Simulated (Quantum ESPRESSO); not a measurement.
# Osmium (P6_3/mmc): functionals and potentials for phonons, part 2 of 3

How much do the vibrations of Osmium (P6_3/mmc) move from one level of theory to another?

Quantum ESPRESSO 7.5; DFT LDA, scalar-relativistic, plane waves, PseudoDojo norm-conserving pseudopotentials.

So far. Step 5 (Zone-centre response): The acoustic modes at Γ come out as far as 0.5 cm⁻¹ from zero, where they should vanish, a small numerical error.

## 6. Modes with the sum rule

A rigid shift of the crystal must cost nothing, but grids and finite bases break this; the acoustic sum rule is imposed before the matrix is diagonalised again.

File dynmat.in:

```
 &input
    fildyn='g.dyn',
    asr='crystal',
    fileig='dynmat.eig',
 /
```

Command:

```
> dynmat.x -in dynmat.in > dynmat.out
```

Log:

```text
[banner, memory and clock lines left out]
Program DYNMAT v.7.5

     Reading Dynamical Matrix from file g.dyn
     ...Force constants read
     ...epsilon and Z* not read (not found on file)
     Acoustic Sum Rule: || Z*(ASR) - Z*(orig)|| =    0.000000E+00
     Acoustic Sum Rule: ||dyn(ASR) - dyn(orig)||=    4.181136E-06
     A direction for q was not specified:TO-LO splitting will be absent

     Polarizability (A^3 units)
     multiply by 1.000000 for Clausius-Mossotti correction
         0.000000    0.000000    0.000000
         0.000000    0.000000    0.000000
         0.000000    0.000000    0.000000

     IR activities are in (D/A)^2/amu units

# mode   [cm-1]    [THz]      IR
    1      0.00    0.0000    0.0000
    2      0.00    0.0000    0.0000
    3      0.00    0.0000    0.0000
    4    169.91    5.0938    0.0000
    5    169.91    5.0938    0.0000
    6    229.97    6.8943    0.0000
```

Wall time 0.65 s (1 thread of Intel Xeon at 2.70GHz, shared host).

Unit eigenvectors of the mass-weighted matrix after the sum rule; no LO-TO term. Modes at Γ:

```csv
mode,frequency (cm⁻¹),symmetry
1,0.0,acoustic
2,0.0,acoustic
3,0.0,acoustic
4,169.9,E2g
5,169.9,E2g
6,230.0,B1g
```

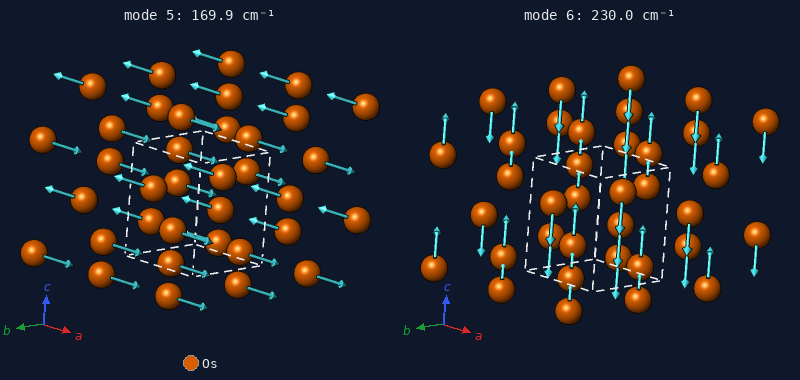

Displacement patterns of modes 5 and 6 at Γ; arrows are exaggerated. 3×3×2 cells are drawn.

The rule moves no optical mode by more than 0.1 cm⁻¹.

## 7. Relaxation, PBE, PseudoDojo NC

Each level has its own equilibrium cell, and frequencies belong to that cell.

The potential files change with the level, under the same file names as before.

This step: DFT PBE, scalar-relativistic, plane waves, PseudoDojo norm-conserving pseudopotentials (Quantum ESPRESSO 7.5).

File relax.in:

```
 &control
    calculation='vc-relax',
    prefix='x',
    outdir='./tmp',
    pseudo_dir='./pseudo',
    tprnfor=.true.,
    tstress=.true.,
    forc_conv_thr=2.0d-05,
    etot_conv_thr=1.0d-07,
    nstep=40,
 /
 &system
    ibrav=0,
    nat=2,
    ntyp=1,
    ecutwfc=89,
    occupations='smearing',
    smearing='mv',
    degauss=0.02,
 /
 &electrons
    conv_thr=1.0d-11,
    mixing_beta=0.7,
    electron_maxstep=100,
 /
 &ions
 /
 &cell
    press_conv_thr=0.2,
 /
ATOMIC_SPECIES
 Os    190.2300  Os.upf
CELL_PARAMETERS angstrom
     2.713236644    0.000000000    0.000000000
    -1.356618322    2.349731861    0.000000000
     0.000000000    0.000000000    4.287612766
ATOMIC_POSITIONS crystal
 Os     0.333333333   0.666666667   0.250000000
 Os     0.666666667   0.333333333   0.750000000
K_POINTS automatic
 15 15 8 0 0 0
```

Command:

```
> OMP_NUM_THREADS=1 mpirun -n 4 pw.x -nk 4 -in relax.in > relax.out
```

Log:

```text
[banners, grids, parts of the stress and lines that vanish by symmetry left out]
[banner, memory and clock lines left out]
Program PWSCF v.7.5

[...]
kinetic-energy cutoff     =      89.0000  Ry
     charge density cutoff     =     356.0000  Ry
     scf convergence threshold =      1.0E-11
[...]
energy convergence thresh.=      1.0E-07
     force convergence thresh. =      2.0E-05
     press convergence thresh. =      2.0E-01
     Exchange-correlation= PBE
                           (   1   4   3   4   0   0   0)
[...]
24 Sym. Ops., with inversion, found (12 have fractional translation)
[...]
number of k points=   135  Marzari-Vanderbilt smearing, width (Ry)=  0.0200
[...]
End of self-consistent calculation
[...]
the Fermi energy is    26.9874 ev
!    total energy              =    -404.75795801 Ry
[...]
charge density cutoff     =     356.0000  Ry
     scf convergence threshold =      1.0E-13
[...]
press convergence thresh. =      2.0E-01
     Exchange-correlation= PBE
                           (   1   4   3   4   0   0   0)
[...]
24 Sym. Ops., with inversion, found (12 have fractional translation)
[...]
number of k points=   135  Marzari-Vanderbilt smearing, width (Ry)=  0.0200
[...]
End of self-consistent calculation
[...]
the Fermi energy is    25.6656 ev
!    total energy              =    -404.76275990 Ry
[...]
convergence has been achieved in  10 iterations
[...]
atom    1 type  1   force =     0.00000000    0.00000000    0.00000000
     atom    2 type  1   force =     0.00000000    0.00000000    0.00000000
     Total force =     0.000000     Total SCF correction =     0.000000
[...]
total   stress  (Ry/bohr**3)                   (kbar)     P=        0.04
[...]
XML data file, charge density, pseudopotentials, collected wavefunctions
```

Elapsed: 2 min, on 4 MPI ranks.

Step by step:

```csv
step,energy less that of the first step (eV),largest force (eV/Å),pressure (GPa),volume (Å³)
1,0.0000,0.0000,18.55,27.34
2,0.0240,0.0000,-18.10,30.00
3,-0.0650,0.0000,-0.61,28.55
4,-0.0652,0.0000,-0.05,28.51
5,-0.0652,0.0000,0.00,28.51
6,-0.0653,0.0000,0.00,28.51
```

```csv
"conventional cell, symmetrised",before,after,change
a (Å),2.713,2.752,+1.4 %
b (Å),2.713,2.752,+1.4 %
c (Å),4.288,4.346,+1.4 %
volume (Å³/atom),13.67,14.25,+4.3 %
```

Final coordinates:

```
Os
1.0
     2.75200    0.00000    0.00000
    -1.37600    2.38330    0.00000
     0.00000    0.00000    4.34640
Os
2
Direct
  0.33333 0.66667 0.25000
  0.66667 0.33333 0.75000
```

Numbers from this step:

- volume per atom: 14.25 Å³
- pressure: 0.003333 GPa

The volume changes by +4.3 % from the cell with which this run began.

## 8. Self-consistent run for the response, PBE, PseudoDojo NC

File scf.in:

```
 &control
    calculation='scf',
    prefix='x',
    outdir='./tmp',
    pseudo_dir='./pseudo',
    tprnfor=.true.,
    tstress=.true.,
 /
 &system
    ibrav=0,
    nat=2,
    ntyp=1,
    ecutwfc=74.0,
    occupations='smearing',
    smearing='mv',
    degauss=0.02,
 /
 &electrons
    conv_thr=1.0d-12,
    mixing_beta=0.7,
    electron_maxstep=100,
 /
ATOMIC_SPECIES
 Os    190.2300  Os.upf
CELL_PARAMETERS angstrom
     2.751999816    0.000000000    0.000000000
    -1.375999908    2.383301752    0.000000000
     0.000000000    0.000000000    4.346402137
ATOMIC_POSITIONS crystal
 Os     0.333333333   0.666666667   0.250000000
 Os     0.666666667   0.333333333   0.750000000
K_POINTS automatic
 15 15 8 0 0 0
```

Command:

```
> OMP_NUM_THREADS=1 mpirun -n 4 pw.x -nk 4 -in scf.in > scf.out
```

Log:

```text
[banners, grids, parts of the stress and lines that vanish by symmetry left out]
[banner, memory and clock lines left out]
Program PWSCF v.7.5

[...]
kinetic-energy cutoff     =      74.0000  Ry
     charge density cutoff     =     296.0000  Ry
     scf convergence threshold =      1.0E-12
[...]
Exchange-correlation= PBE
                           (   1   4   3   4   0   0   0)
[...]
24 Sym. Ops., with inversion, found (12 have fractional translation)
[...]
number of k points=   135  Marzari-Vanderbilt smearing, width (Ry)=  0.0200
[...]
End of self-consistent calculation
[...]
the Fermi energy is    25.6656 ev
!    total energy              =    -404.76269273 Ry
[...]
convergence has been achieved in   9 iterations
[...]
atom    1 type  1   force =     0.00000000    0.00000000    0.00000000
     atom    2 type  1   force =     0.00000000    0.00000000    0.00000000
     Total force =     0.000000     Total SCF correction =     0.000000
[...]
total   stress  (Ry/bohr**3)                   (kbar)     P=        0.08
[...]
XML data file, charge density, pseudopotentials, collected wavefunctions
```

Wall time 21 s (4 MPI ranks); 83 s of CPU time.

Read from the output:

```
pressure : 0.008333 GPa
```

## 9. Linear response at Γ, PBE, PseudoDojo NC

It starts from a fresh copy of the ground state of step 8.

File ph.in:

```
phonons
 &inputph
    prefix='x',
    outdir='./tmp',
    fildyn='g.dyn',
    tr2_ph=1.0d-18,
    alpha_mix(1)=0.4,
    nmix_ph=8,
 /
0.000000000000 0.000000000000 0.000000000000
```

Command:

```
> OMP_NUM_THREADS=1 mpirun -n 4 ph.x -nk 4 -in ph.in > ph.out
```

Log:

```text
[banners, grids, parts of the stress and lines that vanish by symmetry left out]
[banner, memory and clock lines left out]
Program PHONON v.7.5

[...]
Exchange-correlation= PBE
                           (   1   4   3   4   0   0   0)
[...]
kinetic-energy cut-off    =      74.0000  Ry
     charge density cut-off    =     296.0000  Ry
     convergence threshold     =      1.0E-18
[...]
Exchange-correlation= PBE
                           (   1   4   3   4   0   0   0)
[...]
q = (   0.0000000   0.0000000   0.0000000 )
     25 Sym.Ops. (with q -> -q+G )
     G cutoff =  202.7806  (  16587 G-vectors)     FFT grid: ( 30, 30, 48)
     number of k points=   135  Marzari-Vanderbilt smearing, width (Ry)=  0.0200
[...]
Mode symmetry, D_6h(6/mmm) point group:
[...]
Representation #   1 mode #   1
[...]
End of self-consistent calculation
     Convergence has been achieved
     Representation #   2 modes #   2   3
[...]
End of self-consistent calculation
     Convergence has been achieved
     Representation #   3 mode #   4
[...]
End of self-consistent calculation
     Convergence has been achieved
     Representation #   4 modes #   5   6
[...]
End of self-consistent calculation
     Convergence has been achieved
[...]
q = (    0.000000000   0.000000000   0.000000000 )
[...]
freq (    1) =       0.015797 [THz] =       0.526925 [cm-1]
     freq (    2) =       0.015797 [THz] =       0.526925 [cm-1]
     freq (    3) =       0.016051 [THz] =       0.535405 [cm-1]
     freq (    4) =       4.875813 [THz] =     162.639630 [cm-1]
     freq (    5) =       4.875813 [THz] =     162.639630 [cm-1]
     freq (    6) =       6.505678 [THz] =     217.006044 [cm-1]
[...]
Mode symmetry, D_6h(6/mmm) point group:
     freq (   1-   1) =          0.5  [cm-1]   --> A_2u            I
     freq (   2-   3) =          0.5  [cm-1]   --> E_1u            I
     freq (   4-   5) =        162.6  [cm-1]   --> E_2g            R
     freq (   6-   6) =        217.0  [cm-1]   --> B_1g
```

The job ended after 5.5 min (4 MPI ranks; 22 min of CPU time).

This step gave:

```yaml
largest_acoustic_frequency_at_the_zone_centre_before_the_sum_rule: 0.54 cm⁻¹
highest_optical_zone_centre_mode_no_lo_to_term: 217.0 cm⁻¹
lowest_optical_zone_centre_mode: 162.6 cm⁻¹
```

The acoustic modes at Γ come out as far as 0.5 cm⁻¹ from zero, where they should vanish, a small numerical error.

## 10. Modes with the sum rule, PBE, PseudoDojo NC

dynmat.in is that of step 6.

Command:

```
> dynmat.x -in dynmat.in > dynmat.out
```

Log:

```text
[banner, memory and clock lines left out]
Program DYNMAT v.7.5

     Reading Dynamical Matrix from file g.dyn
     ...Force constants read
     ...epsilon and Z* not read (not found on file)
     Acoustic Sum Rule: || Z*(ASR) - Z*(orig)|| =    0.000000E+00
     Acoustic Sum Rule: ||dyn(ASR) - dyn(orig)||=    7.004063E-06
     A direction for q was not specified:TO-LO splitting will be absent

     Polarizability (A^3 units)
     multiply by 1.000000 for Clausius-Mossotti correction
         0.000000    0.000000    0.000000
         0.000000    0.000000    0.000000
         0.000000    0.000000    0.000000

     IR activities are in (D/A)^2/amu units

# mode   [cm-1]    [THz]      IR
    1      0.00    0.0000    0.0000
    2      0.00    0.0000    0.0000
    3      0.00    0.0000    0.0000
    4    162.64    4.8758    0.0000
    5    162.64    4.8758    0.0000
    6    217.01    6.5057    0.0000
```

The job ended after 0.7 s (1 thread).

Unit eigenvectors of the mass-weighted matrix after the sum rule; no LO-TO term. Modes at Γ:

```csv
mode,frequency (cm⁻¹),symmetry
1,0.0,acoustic
2,0.0,acoustic
3,0.0,acoustic
4,162.6,E2g
5,162.6,E2g
6,217.0,B1g
```

With PBE and PseudoDojo NC the highest optical mode lies at 217 cm⁻¹, -5.6 % from the first level, in a cell 4.3 % larger.

## 11. A frozen mode, PBE, PseudoDojo NC

The atoms are moved along one mode, by 0.015 Å at most in any Cartesian component, and the restoring forces give its frequency without the response code: a check of the response kernel of this functional.

File frozen.in:

```
 &control
    calculation='scf',
    prefix='x',
    outdir='./tmp',
    pseudo_dir='./pseudo',
    tprnfor=.true.,
 /
 &system
    ibrav=0,
    nat=2,
    ntyp=1,
    ecutwfc=74.0,
    occupations='smearing',
    smearing='mv',
    degauss=0.02,
 /
 &electrons
    conv_thr=1.0d-11,
    mixing_beta=0.7,
    electron_maxstep=100,
 /
ATOMIC_SPECIES
 Os    190.2300  Os.upf
CELL_PARAMETERS angstrom
     2.751999816    0.000000000    0.000000000
    -1.375999908    2.383301752    0.000000000
     0.000000000    0.000000000    4.346402137
ATOMIC_POSITIONS crystal
 Os     0.333333333   0.666666667   0.253451130
 Os     0.666666667   0.333333333   0.746548870
K_POINTS automatic
 15 15 8 0 0 0
```

Command:

```
> OMP_NUM_THREADS=1 mpirun -n 4 pw.x -nk 4 -in frozen.in > frozen.out
```

Log:

```text
[banner, memory and clock lines left out]
Program PWSCF v.7.5

     Message from routine setup:
     using ibrav=0 with symmetry is DISCOURAGED, use correct ibrav instead

     G-vector sticks info

     bravais-lattice index     =            0
     lattice parameter (alat)  =       5.2005  a.u.
     unit-cell volume          =     192.3774 (a.u.)^3
     number of atoms/cell      =            2
     number of atomic types    =            1
     number of electrons       =        32.00
     number of Kohn-Sham states=           20
     kinetic-energy cutoff     =      74.0000  Ry
     charge density cutoff     =     296.0000  Ry
     scf convergence threshold =      1.0E-11
     mixing beta               =       0.7000
     number of iterations used =            8  plain     mixing
     Exchange-correlation= PBE
                           (   1   4   3   4   0   0   0)

     celldm(1)=   5.200526  celldm(2)=   0.000000  celldm(3)=   0.000000
     celldm(4)=   0.000000  celldm(5)=   0.000000  celldm(6)=   0.000000

     crystal axes: (cart. coord. in units of alat)
               a(1) = (   1.000000   0.000000   0.000000 )
               a(2) = (  -0.500000   0.866025   0.000000 )
               a(3) = (   0.000000   0.000000   1.579361 )

     reciprocal axes: (cart. coord. in units 2 pi/alat)
               b(1) = (  1.000000  0.577350 -0.000000 )
               b(2) = (  0.000000  1.154701  0.000000 )
               b(3) = (  0.000000 -0.000000  0.633167 )

     PseudoPot. # 1 for Os read from file:
     ./pseudo/Os.upf
     Pseudo is Norm-conserving + core correction, Zval = 16.0
     Using radial grid of 1344 points,  8 beta functions with:
                l(1) =   0
                l(2) =   0
                l(3) =   1
                l(4) =   1
                l(5) =   2
                l(6) =   2
                l(7) =   3
                l(8) =   3

     atomic species   valence    mass     pseudopotential
     Os               16.00   190.23000     Os( 1.00)

     12 Sym. Ops., with inversion, found

   Cartesian axes

     site n.     atom                  positions (alat units)
         1        Os     tau(   1) = (  -0.0000000   0.5773503   0.4002909  )
         2        Os     tau(   2) = (   0.5000000   0.2886751   1.1790704  )

     number of k points=   192  Marzari-Vanderbilt smearing, width (Ry)=  0.0200

     Number of k-points >= 100: set verbosity='high' to print them.

     Dense  grid:    16587 G-vectors     FFT dimensions: (  30,  30,  45)

     Initial potential from superposition of free atoms

     starting charge      31.9996, renormalised to      32.0000
     Starting wfcs are   20 randomized atomic wfcs

     per-process dynamical memory:    46.1 Mb

     Self-consistent Calculation

     iteration #  1     ecut=    74.00 Ry     beta= 0.70
     Davidson diagonalization with overlap
     ethr =  1.00E-02,  avg # of iterations =  3.0

     Threshold (ethr) on eigenvalues was too large:
     Diagonalizing with lowered threshold

     Davidson diagonalization with overlap
     ethr =  1.74E-04,  avg # of iterations =  2.4

     total energy              =    -404.74522523 Ry
     estimated scf accuracy    <       0.06403534 Ry

     iteration #  2     ecut=    74.00 Ry     beta= 0.70
     Davidson diagonalization with overlap
     ethr =  2.00E-04,  avg # of iterations =  2.1

     total energy              =    -404.76070684 Ry
     estimated scf accuracy    <       0.00644326 Ry

     iteration #  3     ecut=    74.00 Ry     beta= 0.70
     Davidson diagonalization with overlap
     ethr =  2.01E-05,  avg # of iterations =  2.1

     total energy              =    -404.76201888 Ry
     estimated scf accuracy    <       0.00037197 Ry

     iteration #  4     ecut=    74.00 Ry     beta= 0.70
     Davidson diagonalization with overlap
     ethr =  1.16E-06,  avg # of iterations =  2.2

     total energy              =    -404.76210914 Ry
     estimated scf accuracy    <       0.00022515 Ry

     iteration #  5     ecut=    74.00 Ry     beta= 0.70
     Davidson diagonalization with overlap
     ethr =  7.04E-07,  avg # of iterations =  2.0

     total energy              =    -404.76214685 Ry
     estimated scf accuracy    <       0.00000108 Ry

     iteration #  6     ecut=    74.00 Ry     beta= 0.70
     Davidson diagonalization with overlap
     ethr =  3.38E-09,  avg # of iterations =  2.7

     total energy              =    -404.76214731 Ry
     estimated scf accuracy    <       0.00000037 Ry

     iteration #  7     ecut=    74.00 Ry     beta= 0.70
     Davidson diagonalization with overlap
     ethr =  1.17E-09,  avg # of iterations =  2.0

     total energy              =    -404.76214737 Ry
     estimated scf accuracy    <          4.3E-09 Ry

     iteration #  8     ecut=    74.00 Ry     beta= 0.70
     Davidson diagonalization with overlap
     ethr =  1.33E-11,  avg # of iterations =  2.7

     total energy              =    -404.76214737 Ry
     estimated scf accuracy    <          1.6E-09 Ry

     iteration #  9     ecut=    74.00 Ry     beta= 0.70
     Davidson diagonalization with overlap
     ethr =  5.02E-12,  avg # of iterations =  2.0

     total energy              =    -404.76214737 Ry
     estimated scf accuracy    <          3.4E-11 Ry

     iteration # 10     ecut=    74.00 Ry     beta= 0.70
     Davidson diagonalization with overlap
     ethr =  1.07E-13,  avg # of iterations =  2.2

     End of self-consistent calculation

     Number of k-points >= 100: set verbosity='high' to print the bands.

     the Fermi energy is    25.6673 ev

!    total energy              =    -404.76214737 Ry
     estimated scf accuracy    <          2.6E-13 Ry
     smearing contrib. (-TS)   =       0.00012961 Ry
     internal energy E=F+TS    =    -404.76227698 Ry

     The total energy is F=E-TS. E is the sum of the following terms:
     one-electron contribution =     -45.54894441 Ry
     hartree contribution      =      46.01496941 Ry
     xc contribution           =     -82.59101392 Ry
     ewald contribution        =    -322.63728805 Ry

     convergence has been achieved in  10 iterations

     Forces acting on atoms (cartesian axes, Ry/au):

     atom    1 type  1   force =     0.00000000    0.00000000   -0.01926034
     atom    2 type  1   force =     0.00000000    0.00000000    0.01926034

     Total force =     0.027238     Total SCF correction =     0.000004

     XML data file, charge density, pseudopotentials, collected wavefunctions
```

It took 31 s on 4 MPI ranks; 2 min of CPU time.

This step gave:

```yaml
frequency_from_the_forces: 217.2 cm⁻¹
frequency_from_linear_response: 217 cm⁻¹
```

The forces give 217.2 cm⁻¹ against 217.0 cm⁻¹ from linear response after the sum rule.

## 12. Check by a frozen phonon, PBE, PseudoDojo NC

The atoms are moved along one mode, by 0.015 Å at most in any Cartesian component, and the restoring forces give its frequency without the response code: a check of the response kernel of this functional.

Changes to frozen.in since step 11:

```diff
@@ -28,4 +28,4 @@
 ATOMIC_POSITIONS crystal
- Os     0.333333333   0.666666667   0.253451130
- Os     0.666666667   0.333333333   0.746548870
+ Os     0.336480228   0.672960456   0.250000000
+ Os     0.663519772   0.327039544   0.750000000
 K_POINTS automatic
```

Log:

```text
[banners, grids, parts of the stress and lines that vanish by symmetry left out]
[banner, memory and clock lines left out]
Program PWSCF v.7.5

[...]
kinetic-energy cutoff     =      74.0000  Ry
     charge density cutoff     =     296.0000  Ry
     scf convergence threshold =      1.0E-11
[...]
Exchange-correlation= PBE
                           (   1   4   3   4   0   0   0)
[...]
8 Sym. Ops., with inversion, found ( 4 have fractional translation)
[...]
number of k points=   320  Marzari-Vanderbilt smearing, width (Ry)=  0.0200
[...]
End of self-consistent calculation
[...]
the Fermi energy is    25.6655 ev
!    total energy              =    -404.76238943 Ry
[...]
convergence has been achieved in   8 iterations
[...]
atom    1 type  1   force =     0.00000000   -0.01065393    0.00000000
     atom    2 type  1   force =     0.00000000    0.01065393    0.00000000
     Total force =     0.015067     Total SCF correction =     0.000000

     XML data file, charge density, pseudopotentials, collected wavefunctions
```

Run time: 44 s. Hardware: 4 MPI ranks.

Read from the output:

```yaml
frequency_from_the_forces: 161.6 cm⁻¹
frequency_from_linear_response: 162.6 cm⁻¹
```

The forces give 161.6 cm⁻¹ against 162.6 cm⁻¹ from linear response after the sum rule.

[end of part 2 of 3]

[Host names and launcher messages were left out of these logs when they were recorded.]

[Logs are printed without paths, hosts, clocks, repeated set-up lines and the standing remarks that a program may print on its own settings, such as how far it seeks lower states.]

[Hosts, paths, dates, database ids (printed as entryN), source tags and the programs' standing remarks are cut or masked in the printed files.]
